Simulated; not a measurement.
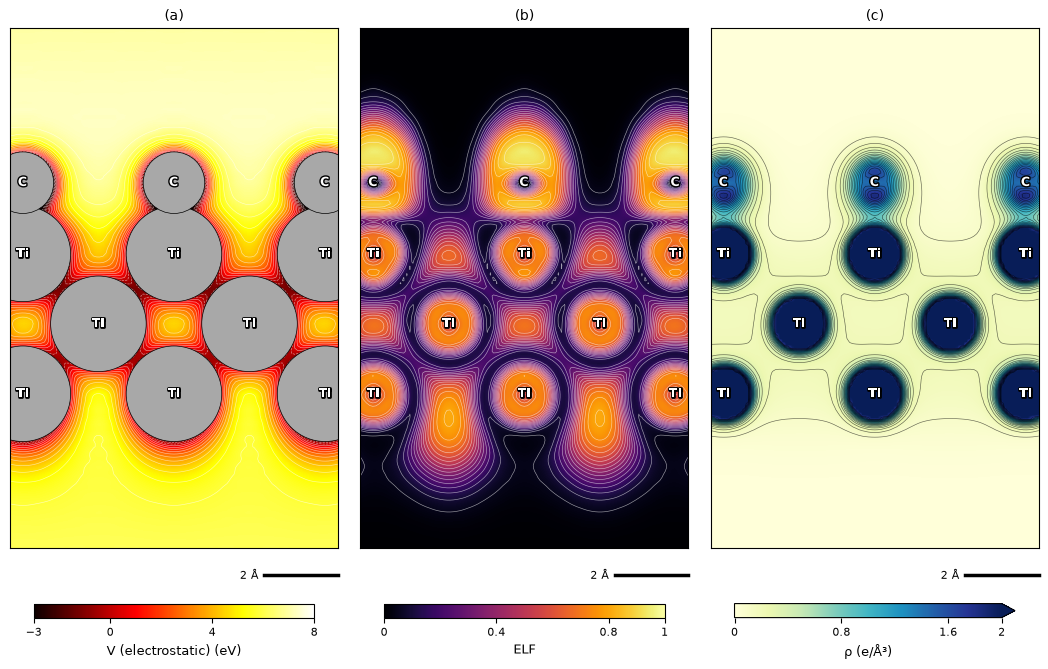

Figure. Ti3C (slab). (a) electrostatic potential (local pseudopotential plus Hartree) felt by an electron; (b) ELF; (c) valence electron density on the (11̄0) plane of the calculation cell, a cut from vacuum to vacuum. Grey discs cover the atomic cores in the potential map.

A point of a scan over the structure, not its minimum; not relaxed (largest force 1.2 eV/Å); computed without spin polarisation; PAW files of the earlier set (soft_1).

Theory: DFT PBE, scalar-relativistic, plane waves, PAW.

In a PAW calculation such maps are meaningful between the atoms, not at the nuclei.

```xyz
4
Lattice="2.9075 0.0000 0.0000 0.0000 2.9075 0.0000 0.0000 0.0000 19.3060" Properties=species:S:1:pos:R:3 pbc="T T T"
Ti    1.4538    1.4538    4.0000
Ti    0.0000    0.0000    5.9030
Ti    1.4538    1.4538    7.8060
C     1.4538    1.4538    9.7435
```

Question: Interpret the plot.

Answer: Atoms in the plane: Ti and C. Ti–C (1.94 Å): ρ is about 0.9 e/Å³ halfway; the ELF peaks at about 0.90 in the valence shell of C, 0.6 Å from its nucleus, and is about 0.40 at the midpoint. Ti–Ti (2.80 Å): ρ at the midpoint is about 0.21 e/Å³; the ELF is about 0.20 at the midpoint; no localised pair shows between them. The density dies away to nearly zero in the vacuum. The features right at Ti lie inside the PAW spheres, where the map follows smoothed inner orbitals and isn't to be read closely.

Run time: a run of the PBE relaxation behind this (4 atoms in its input) needed 47 s of wall time on one thread of Arm Neoverse V1, with a peak memory of 0.34 GiB. Launch command: `dft run input.yaml --threads 1 --pin off --max-ram 3072MiB --backend cpu --events-out ev --progress --plain --runs-dir out`. The host was shared, and the program was a development build.
